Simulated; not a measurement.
RbCl: single-point calculation

- system: RbCl (2 atoms in the cell)
- method: DFT PBEsol, scalar-relativistic, plane waves, PAW, no spin polarisation

The structure derives from a Materials Project entry.

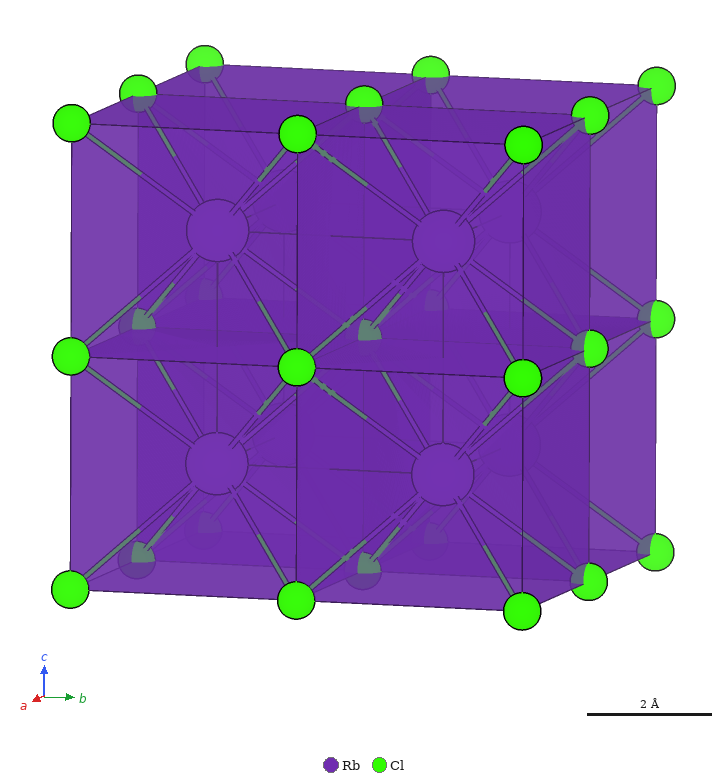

Figure 1. The input geometry (polyhedral view of the cell of the calculation, seen slightly off an axis; polyhedra are completed across the faces of the cell).

Input file
```yaml
crystal:
  lattice:
    - [3.7894130753, -0.0201909011, -0.0201909011]
    - [-0.0201909011, 3.7894130753, -0.0201909011]
    - [-0.0201909011, -0.0201909011, 3.7894130753]
  atoms:
    - { symbol: Rb, position: [0.0, 0.0, 0.0] }
    - { symbol: Cl, position: [0.5, 0.5, 0.5] }
basis:
  ecutwfc: 420
kpoints:
  mp_grid: { grid: [6, 6, 6] }
hamiltonian:
  xc: pbesol
scf:
  occupations: { method: gaussian, width: 0.05 }
output:
  forces: true
  stress: true
  eigenvalues: true
  write_density: true
  write_potential: true
  elf: true
  volumetric_format: npy
```

Run on 1 thread of Intel Xeon @ 2.90GHz (Ice Lake), 128 GiB of memory available, shared host.

Run as:
```bash
dft run input.yaml --threads 1 --pin off --max-ram 2048MiB --backend cpu --events-out ev --progress --plain --runs-dir out
```

Log
```
Engine: dft, x86_64-unknown-linux-gnu
Pseudopotentials: kind: paw
Pseudopotential: Rb, paw, valence charge 9, recommended cutoff 420 eV (normal), Rb.paw
Pseudopotential: Cl, paw, valence charge 7, recommended cutoff 420 eV (normal), Cl.paw
Functional definition: PBEsol
  exchange = pbesol_x
  correlation = pbesol_c
Crystal: 2 atoms, lattice volume = 54.410 Å³
Basis set: ecut = 420 eV, 1033 PW (Γ), exchange–correlation on 54×54×54 points (8 copies of the dense FFT grid, shifted against one another)
Bands: 12, of which v1, the nominal top of the filled ones, is band 8 counted from 1 (7 counted from 0)
Symmetry: 12 space group operations
Space group: R-3m (ITA 166), of the structure as read, at distance tolerance 3.8e-5 Å
k-points: 32 of 216
Non-local potential: Rb, projectors of the file, l = 0: 3, l = 1: 2, l = 2: 2
Non-local potential: Cl, projectors of the file, l = 0: 2, l = 1: 2, l = 2: 2
PAW form: soft (Blöchl's): semilocal exchange-correlation on the pseudo side does not see the compensation charge
PAW frozen core: Rb, regenerated for the run's functional, and the local potential with it (the file was generated under x = pbe(κ = 0.804, μ = 0.2195149727645171), c = pbe(β = 0.06672455060314922))
PAW frozen core: Cl, regenerated for the run's functional, and the local potential with it (the file was generated under x = pbe(κ = 0.804, μ = 0.2195149727645171), c = pbe(β = 0.06672455060314922))
PAW one-centre angular grid: Rb, 110 points (default); XC on 64 Gauss nodes
PAW one-centre angular grid: Cl, 110 points (default); XC on 64 Gauss nodes
Initial density: superposition of atomic densities (neutral atoms: chi_scale 0, normalization atom), corrected by the library's trained network
Initial wavefunctions: pseudopotential atomic-orbital guess
Functional: x = pbesol(κ = 0.804, μ = 0.12345679012345678), c = pbesol(β = 0.046)
SCF iter   1: F=—  HF=-4281.593993 eV  |F-HF|=—  |Δ(HF+E_count)|=         —  Δρ=3.98e-3  dr2=1.32e-2  ethr=1.77e-3  ⟨swp⟩=8.5  Hψ=2750  notcnv=0
preconditioner: auto → none  [insulator: Δε(μ)=5.233 eV  Ē_g=14.059 eV  σ=0.050 eV  W_gap=1.00  n_scr=6 (ndim 8)  ℏωp=18.8 eV  f_vac=0.000  D(μ)=0.00/eV (n_scr^D=0)  ε∞_Penn≈2.8]
SCF iter   2: F=—  HF=-4281.590663 eV  |F-HF|=—  |Δ(HF+E_count)|=   3.33e-3  Δρ=1.23e-3  dr2=5.54e-4  ethr=8.24e-5  ⟨swp⟩=2.1  Hψ=942  notcnv=0
SCF iter   3: F=—  HF=-4281.590591 eV  |F-HF|=—  |Δ(HF+E_count)|=   7.22e-5  Δρ=5.41e-4  dr2=9.50e-5  ethr=3.46e-6  ⟨swp⟩=2.4  Hψ=538  notcnv=0
SCF iter   4: F=—  HF=-4281.590615 eV  |F-HF|=—  |Δ(HF+E_count)|=   2.41e-5  Δρ=1.40e-4  dr2=8.16e-6  ethr=5.93e-7  ⟨swp⟩=1.0  Hψ=384  notcnv=0
SCF iter   5: F=—  HF=-4281.590616 eV  |F-HF|=—  |Δ(HF+E_count)|=   1.33e-6  Δρ=1.65e-5  dr2=1.41e-7  ethr=5.10e-8  ⟨swp⟩=2.0  Hψ=548  notcnv=0
SCF iter   6: F=-4281.590616 eV  HF=-4281.590616 eV  |F-HF|=1.08e-9  |Δ(HF+E_count)|=   5.48e-8  Δρ=1.19e-6  dr2=5.85e-10  ethr=6.25e-10  ⟨swp⟩=9.2  Hψ=2712  notcnv=0
SCF 1 converged in 6 iterations: F = -4281.590616 eV  dr2 = 5.85e-10
  greatest PAW one-centre occupation: 0.973 electrons in one spin orbital (limit 2), on the Rb atom at site 0 (counted from 0), in its partial waves of l = 0
SCF converged after 6 iterations
Free energy (F): -4281.590616 eV
Harris-Foulkes:  -4281.590616 eV  (|F-HF|=1.08e-9)
Internal energy: -4281.590616 eV  (E = F + TS)
E sigma→0 (E₀):  -4281.590616 eV
Fermi energy:    6.175902 eV
--- Per-component energies (eV) ---
  E_band       = -71.885490
  E_kinetic    = 355.628424
  E_local      = -664.968173  (includes V_loc(G=0)·N_el)
  E_nonlocal   = 203.683324
  E_hartree    = 164.390155
  E_xc         = -236.641187
  E_vxc        = -259.548978  (∫ρ·V_xc dr)
  E_paw        = -3211.102264  (= ΣΔE_a)
  E_vpaw       = -35.460875  (= ΣTr[D̂ρ^β])
  E_aug_tail   = 0.000093  (compensation charges beyond the density's cutoff)
  E_ewald      = -892.783091
  E_core_change = 0.202103  (= ΣΔE_core)
  E_smearing   = -0.000000  (= −TS)
  E_closure    = -0.000000  (closes the sum)
  Σ components = -4281.590616   (vs F -4281.590616, Δ=0.00e0)
--- Forces (eV/Å), atoms counted from 1 ---
  atom   1  Rb    -0.00000000    -0.00000000    -0.00000000
  atom   2  Cl     0.00000000     0.00000000    -0.00000000
  max |Σ_I F_I| component: 2.76e-30 eV/Å
--- Stress (GPa, compression-positive) ---
        1.880174       0.164484       0.164484
        0.164484       1.880174       0.164484
        0.164484       0.164484       1.880174
  P = ⅓ Tr σ = 1.8802 GPa (18.802 kbar)
--- Band table (eV; the first three rows and the last of 32) ---
  k-point 0: bands = ["-20.7915", "-9.0345", "-4.6779", "-4.6629", "-4.6629", "3.4443", "3.4443", "3.4490", "8.8332", "9.4915", "9.4915", "14.7032"]
  k-point 1: bands = ["-20.7767", "-9.0496", "-4.7417", "-4.6451", "-4.6367", "2.9035", "3.3964", "3.4038", "9.5666", "9.7390", "10.2243", "14.6001"]
  k-point 2: bands = ["-20.7470", "-9.0868", "-4.8610", "-4.5882", "-4.5831", "2.0466", "3.2906", "3.3188", "10.4291", "11.0954", "11.7498", "14.2155"]
  k-point 31: bands = ["-20.6305", "-8.6163", "-5.1142", "-5.1142", "-5.0967", "1.9853", "1.9853", "1.9909", "13.4775", "13.4775", "13.6644", "13.7162"]
```

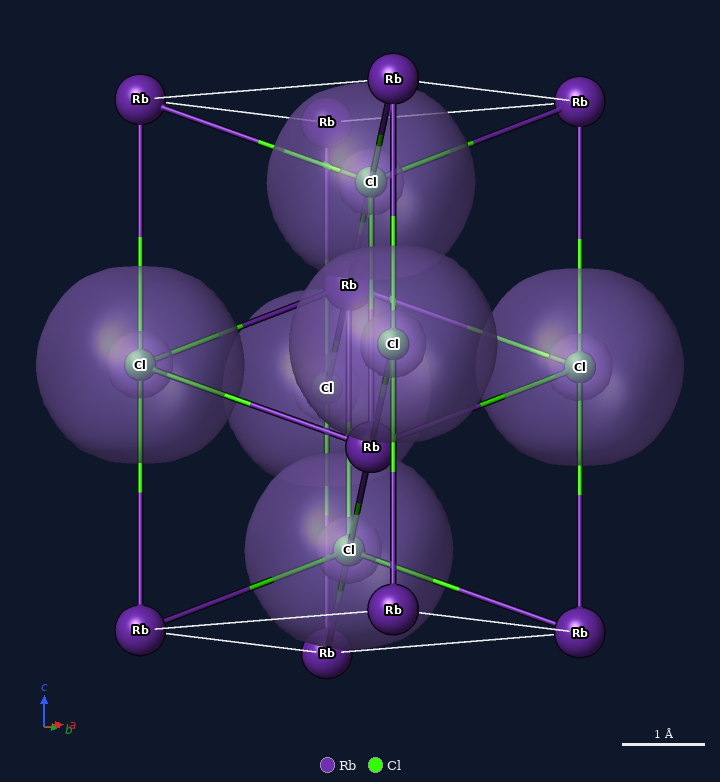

Figure 2. Isosurface of the electron localisation function at 0.7 (purple), seen at an oblique angle. Only the valence region is drawn (cores and ρ < 0.01 e/Å³ removed). Sticks mark near contacts. The outline is the cell set on symmetry axes. Rb–Cl (3.29 Å): the ELF is about 0.05 at the midpoint (ionic bonding with no shared pair). The fields are those of the smooth PAW valence density.

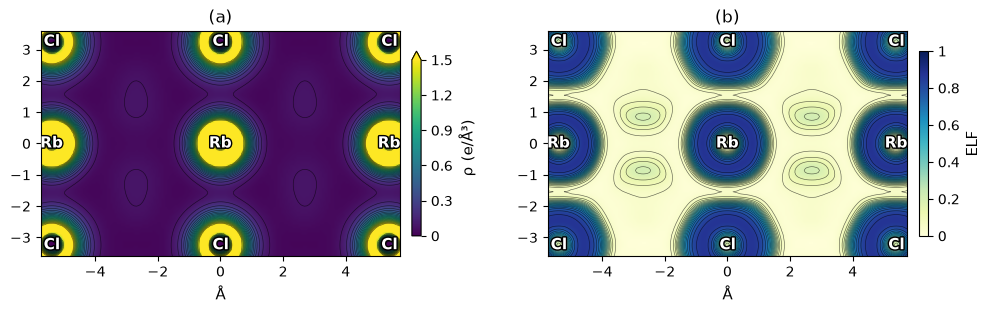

Figure 3. (a) valence electron density; (b) ELF on the (100) plane of the conventional cell. The plane passes through Rb and Cl nuclei. Rb–Cl (3.25 Å): ρ at the midpoint is about 0.09 e/Å³; the ELF is about 0.05 at the midpoint (a largely ionic contact). Away from the nuclei the density in this plane falls to 0.02 e/Å³ at its lowest. The strong features right at Rb lie inside the PAW spheres (semicore, d or f shells) and say nothing about bonding.

Summary

- outcome: converged
- space group (tolerance 0.01 Å): R-3m (166)
- electrons treated: 16
- free energy: −4281.5906 eV
- Fermi energy: 6.176 eV
- gap on the k-point mesh: 5.32 eV
- pressure: 1.88 GPa
- largest force (length of the vector): under 0.001 eV/Å
- wall time: 1.7 s
- peak memory: 0.36 GiB
